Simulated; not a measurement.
**Field-gradient calculation of TiO2**

TiO2 (P4₂/mnm, 6 atoms in the cell), computed with DFT, PBE, plane-wave PAW, default files, scalar-relativistic, frozen cores, no spin polarisation.

The structure derives from an entry of the Crystallography Open Database. Figures and captions count atoms from 1; the log counts them from 0 in places.

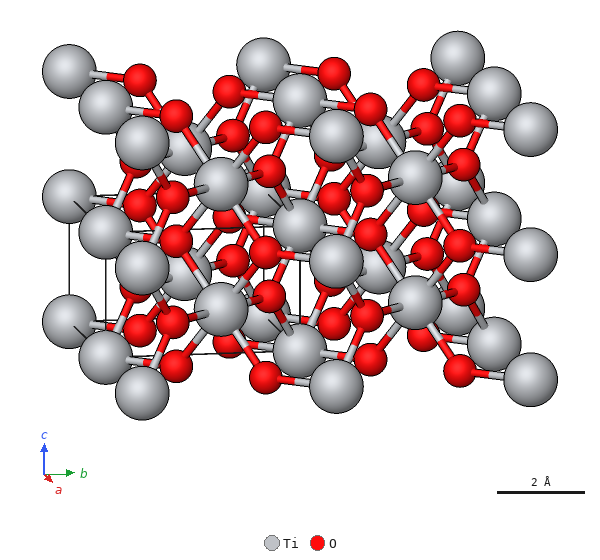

**Figure 1.** The structure as given in the input (ball-and-stick view of the cell of the calculation, repeated 2 × 2 × 2, seen slightly off an axis). Near neighbours in the crystal (not all of them lie inside the picture): Ti has 6 O at 1.94 to 1.99 Å; O has 3 Ti at 1.94 to 1.99 Å.

Input file:
```yaml
crystal:
  lattice:
    - [4.594, 0.0, 0.0]
    - [0.0, 4.594, 0.0]
    - [0.0, 0.0, 2.959]
  atoms:
    - { symbol: Ti, position: [0.0, 0.0, 0.0] }
    - { symbol: Ti, position: [0.5, 0.5, 0.5] }
    - { symbol: O, position: [0.306, 0.306, 0.0] }
    - { symbol: O, position: [0.194, 0.806, 0.5] }
    - { symbol: O, position: [0.694, 0.694, 0.0] }
    - { symbol: O, position: [0.806, 0.194, 0.5] }
kpoints:
  mp_grid: { grid: [7, 7, 11] }
scf:
  occupations: { method: fermi_dirac, width: 0.01 }
hamiltonian:
  xc: pbe
  pseudopotentials: { kind: paw, frozen_core: stored }
output:
  forces: true
  stress: true
  populations: true
  efg: { quadrupole_moments_barn: { Ti: 0.247, O: -0.02558 } }
```

Launch command:
```bash
dft run input.yaml --threads 2 --pin off --max-ram 4096MiB --backend cpu --events-out ev --progress --plain --runs-dir out
```

What the program printed:
```
Engine: dft, aarch64-unknown-linux-gnu
Pseudopotentials: kind: paw
Pseudopotential: Ti, paw, valence charge 12, recommended cutoff 420 eV (normal), Ti.paw
Pseudopotential: O, paw, valence charge 6, recommended cutoff 420 eV (normal), O.paw
Functional definition: PBE
  parameter kappa = 0.804
  parameter beta = 0.06672455060314922
  exchange = pbe_x(kappa = kappa, mu = beta*pi^2/3)
  correlation = pbe_c(beta = beta)
Crystal: 6 atoms, lattice volume = 62.449 Å³
Basis set: ecut = 420 eV, 1217 PW (Γ), exchange–correlation on 64×64×40 points (8 copies of the dense FFT grid, shifted against one another)
Bands: 30, of which v1, the nominal top of the filled ones, is band 24 counted from 1 (23 counted from 0)
Symmetry: 16 space group operations
Space group: P42/mnm (ITA 136), of the structure as read, at distance tolerance 4.0e-5 Å
k-points: 60 of 539
Non-local potential: Ti, projectors of the file, l = 0: 3, l = 1: 2, l = 2: 3, l = 3: 1
Non-local potential: O, projectors of the file, l = 0: 2, l = 1: 2, l = 2: 1
PAW form: soft (Blöchl's): semilocal exchange-correlation on the pseudo side does not see the compensation charge
PAW one-centre angular grid: Ti, 590 points (default); XC on 64 Gauss nodes
PAW one-centre angular grid: O, 110 points (default); XC on 64 Gauss nodes
Initial density: superposition of atomic densities (neutral atoms: chi_scale 0, normalization atom), corrected by the library's trained network
Initial wavefunctions: pseudopotential atomic-orbital guess
Functional: x = pbe(κ = 0.804, μ = 0.2195149727645171), c = pbe(β = 0.06672455060314922)
SCF iter   1: F=—  HF=-7277.276460 eV  |F-HF|=—  |Δ(HF+E_count)|=         —  Δρ=2.20e-3  dr2=1.82e-3  ethr=1.77e-3  ⟨swp⟩=5.8  Hψ=7385  notcnv=0
preconditioner: auto → Resta (q_TF=auto, 2.611 Å⁻¹)  ε∞=8.9  [insulator: Δε(μ)=1.914 eV  Ē_g=9.432 eV  σ=0.010 eV  W_gap=1.00  n_scr=18 (ndim 8)  ℏωp=26.6 eV  f_vac=0.019  D(μ)=0.00/eV (n_scr^D=0)  ε∞_Penn≈8.9]
SCF iter   2: F=—  HF=-7277.277169 eV  |F-HF|=—  |Δ(HF+E_count)|=   7.09e-4  Δρ=1.31e-3  dr2=5.53e-4  ethr=3.79e-6  ⟨swp⟩=2.6  Hψ=3569  notcnv=0  defer=84
SCF iter   3: F=—  HF=-7277.277420 eV  |F-HF|=—  |Δ(HF+E_count)|=   2.51e-4  Δρ=6.48e-4  dr2=1.53e-4  ethr=1.15e-6  ⟨swp⟩=2.0  Hψ=2712  notcnv=0  defer=84
SCF iter   4: F=—  HF=-7277.277568 eV  |F-HF|=—  |Δ(HF+E_count)|=   1.48e-4  Δρ=1.65e-4  dr2=1.50e-5  ethr=3.18e-7  ⟨swp⟩=2.3  Hψ=2684  notcnv=0  defer=84
SCF iter   5: F=—  HF=-7277.277521 eV  |F-HF|=—  |Δ(HF+E_count)|=   4.63e-5  Δρ=3.41e-5  dr2=7.96e-7  ethr=3.12e-8  ⟨swp⟩=2.0  Hψ=2473  notcnv=0  defer=84
SCF iter   6: F=-7277.277522 eV  HF=-7277.277522 eV  |F-HF|=6.29e-8  |Δ(HF+E_count)|=   2.82e-7  Δρ=1.02e-5  dr2=7.73e-8  ethr=2.08e-10  ⟨swp⟩=6.0  Hψ=7806  notcnv=0
SCF 1 converged in 6 iterations: F = -7277.277522 eV  dr2 = 7.73e-8
  greatest PAW one-centre occupation: 0.999 electrons in one spin orbital (limit 2), on the Ti atom at site 1 (counted from 0), in its partial waves of l = 0
```

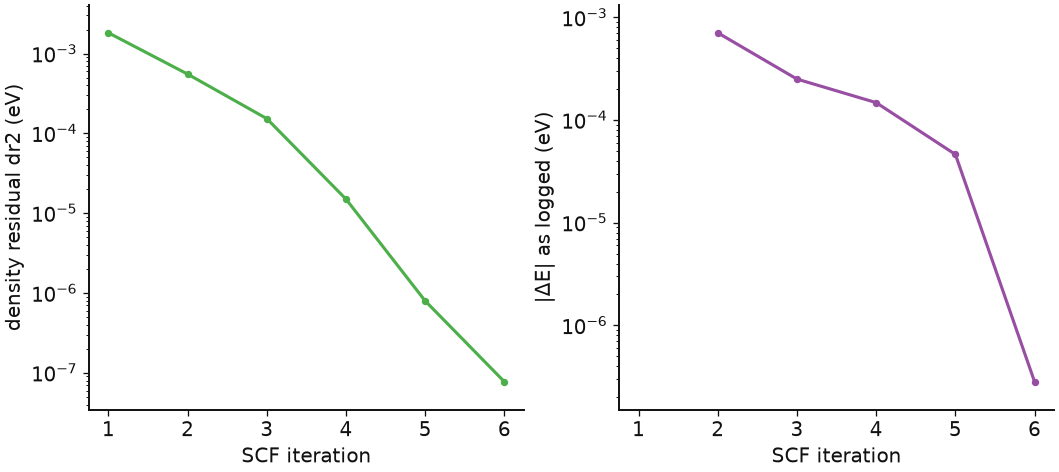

**Figure 2.** Convergence of the self-consistent field: density residual dr2 and size of the energy change against the SCF iteration. The residual falls at every step.

```
SCF converged after 6 iterations
Free energy (F): -7277.277522 eV
Harris-Foulkes:  -7277.277522 eV  (|F-HF|=6.29e-8)
Internal energy: -7277.277522 eV  (E = F + TS)
E sigma→0 (E₀):  -7277.277522 eV
Fermi energy:    10.075738 eV
--- Per-component energies (eV) ---
  E_band       = -391.052169
  E_kinetic    = 1247.557613
  E_local      = -3090.291056  (includes V_loc(G=0)·N_el)
  E_nonlocal   = 196.449279
  E_hartree    = 1177.624532
  E_xc         = -492.945224
  E_vxc        = -624.331658  (∫ρ·V_xc dr)
  E_paw        = -2722.002764  (= ΣΔE_a)
  E_vpaw       = -475.688257  (= ΣTr[D̂ρ^β])
  E_aug_tail   = 0.010055  (compensation charges beyond the density's cutoff)
  E_ewald      = -3593.679957
  E_smearing   = -0.000000  (= −TS)
  E_closure    = -0.000000  (closes the sum)
  Σ components = -7277.277522   (vs F -7277.277522, Δ=0.00e0)
--- Forces (eV/Å), atoms counted from 1 ---
  atom   1  Ti     0.00000000    -0.00000000     0.00000000
  atom   2  Ti     0.00000000    -0.00000000     0.00000000
  atom   3  O     -0.16490883    -0.16490883     0.00000000
  atom   4  O      0.16490883    -0.16490883     0.00000000
  atom   5  O      0.16490883     0.16490883     0.00000000
  atom   6  O     -0.16490883     0.16490883     0.00000000
  max |Σ_I F_I| component: 2.78e-17 eV/Å
--- Stress (GPa, compression-positive) ---
        5.687774       0.000000       0.000000
        0.000000       5.687774       0.000000
        0.000000       0.000000       4.847878
  P = ⅓ Tr σ = 5.4078 GPa (54.078 kbar)
--- PAW observables at the nuclei: V_zz in 10²¹ V/m², potentials from the cell's mean, atoms counted from 1 ---
  atom   1  Ti V_zz =    -2.795007   η = 0.4854   by run symmetry: allowed   C_q = -16.6930 MHz
            electrostatic potential = -2527.114402 V   contact ρ = none
  atom   2  Ti V_zz =    -2.795007   η = 0.4854   by run symmetry: allowed   C_q = -16.6930 MHz
            electrostatic potential = -2527.114402 V   contact ρ = none
  atom   3  O  V_zz =    +2.414507   η = 0.8899   by run symmetry: allowed   C_q = -1.4934 MHz
            electrostatic potential = -624.770871 V   contact ρ = none
  atom   4  O  V_zz =    +2.414507   η = 0.8899   by run symmetry: allowed   C_q = -1.4934 MHz
            electrostatic potential = -624.770871 V   contact ρ = none
  atom   5  O  V_zz =    +2.414507   η = 0.8899   by run symmetry: allowed   C_q = -1.4934 MHz
            electrostatic potential = -624.770871 V   contact ρ = none
  atom   6  O  V_zz =    +2.414507   η = 0.8899   by run symmetry: allowed   C_q = -1.4934 MHz
            electrostatic potential = -624.770871 V   contact ρ = none
--- Band table (eV; the first three rows and the last of 60) ---
  k-point 0: bands = ["-47.7185", "-47.7014", "-24.0407", "-24.0407", "-23.8720", "-23.8720", "-23.8330", "-23.7982", "-9.0819", "-7.9196", "-7.1554", "-7.1554", "3.3638", "3.7737", "4.2334", "5.2709", "5.2709", "6.5868", "6.5868", "7.1560", "8.4262", "8.6925", "8.6925", "9.1085", "11.0434", "11.3778", "11.5786", "11.6511", "11.6511", "13.5160"]
  k-point 1: bands = ["-47.7149", "-47.6985", "-24.0312", "-24.0312", "-23.8704", "-23.8704", "-23.8697", "-23.8369", "-8.9933", "-7.8677", "-7.1986", "-7.1986", "3.4857", "3.8670", "4.3288", "5.1768", "5.1768", "6.7619", "6.7619", "6.8999", "8.0705", "8.5239", "8.5239", "9.0739", "11.2574", "11.4558", "11.5169", "11.7634", "11.7634", "13.6447"]
  k-point 2: bands = ["-47.7052", "-47.6908", "-24.0050", "-24.0050", "-23.9670", "-23.9395", "-23.8666", "-23.8666", "-8.7475", "-7.7347", "-7.3139", "-7.3139", "3.8245", "4.1199", "4.6106", "5.0468", "5.0468", "6.2998", "7.1075", "7.1075", "7.2985", "8.0888", "8.0888", "8.9211", "11.4012", "11.6092", "11.6785", "12.0426", "12.0426", "13.4517"]
  k-point 59: bands = ["-47.6697", "-47.6696", "-24.2656", "-24.2639", "-23.9024", "-23.8998", "-23.8753", "-23.8751", "-7.8356", "-7.7693", "-7.5088", "-7.4395", "4.2684", "4.4408", "4.6219", "4.7488", "5.5498", "5.6885", "6.4673", "6.4858", "7.7728", "7.8237", "8.3440", "8.4167", "11.5540", "11.7741", "12.3228", "12.3293", "12.3770", "12.5866"]
--- Löwdin populations: 6 sites ---
  site symbol       q [e]
     0     Ti     10.6319
     1     Ti     10.6319
     2      O      6.6448
     3      O      6.6448
     4      O      6.6448
     5      O      6.6448
  spilling = 0.003274 (of n_electrons = 48.000000)
```

File populations.tsv:
```
# site	symbol	l	j	q
# orbitals = lowdin
# n_electrons = 48.000000
# spilling = 0.003274
0	Ti	0_3S	-	1.927521
0	Ti	0_4S	-	0.444177
0	Ti	1_3P	-	5.988106
0	Ti	2_3D	-	2.272110
1	Ti	0_3S	-	1.927521
1	Ti	0_4S	-	0.444177
1	Ti	1_3P	-	5.988106
1	Ti	2_3D	-	2.272110
2	O	0_2S	-	1.756141
2	O	1_2P	-	4.888612
3	O	0_2S	-	1.756141
3	O	1_2P	-	4.888612
4	O	0_2S	-	1.756141
4	O	1_2P	-	4.888612
5	O	0_2S	-	1.756141
5	O	1_2P	-	4.888612
```

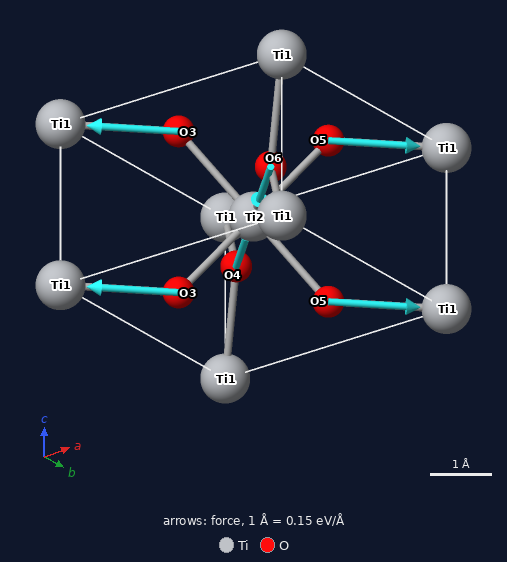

**Figure 3.** Forces on the atoms as teal arrows (ball-and-stick view of the cell of the calculation, seen at an oblique angle; atoms are numbered from 1 in the order of the input). The largest act on all 4 O atoms (0.23 eV/Å). The geometry is not a stationary point of this energy.

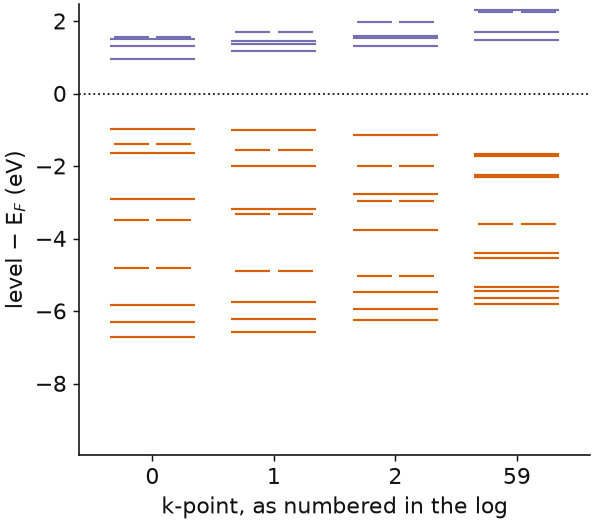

**Figure 4.** Kohn–Sham levels near the Fermi level (dotted) at the few k-points that the log prints; levels within 0.02 eV of each other stand side by side. Among these points the highest filled and lowest empty levels are 1.93 eV apart, which is the gap on the mesh.

Results in brief:

| quantity | value |
| --- | --- |
| outcome | converged |
| space group (tolerance 0.01 Å) | P4₂/mnm (136) |
| electrons treated | 48 |
| free energy | −7277.2775 eV |
| Fermi energy | 10.076 eV |
| gap on the k-point mesh | 1.93 eV |
| pressure | 5.41 GPa |
| field gradient V_zz (10²¹ V/m²) | Ti −2.80, Ti −2.80, O 2.41, O 2.41, O 2.41, O 2.41 |
| largest force (length of the vector), held atoms and coordinates included | 0.233 eV/Å |
| hardware | 2 threads of Arm Neoverse N1, 54 GiB of memory available, shared host |
| wall time | 7.9 s (CPU time 15 s) |
| peak memory | 0.39 GiB |

The cell is under a pressure of 5.4 GPa at this level, so it is not at its equilibrium volume.
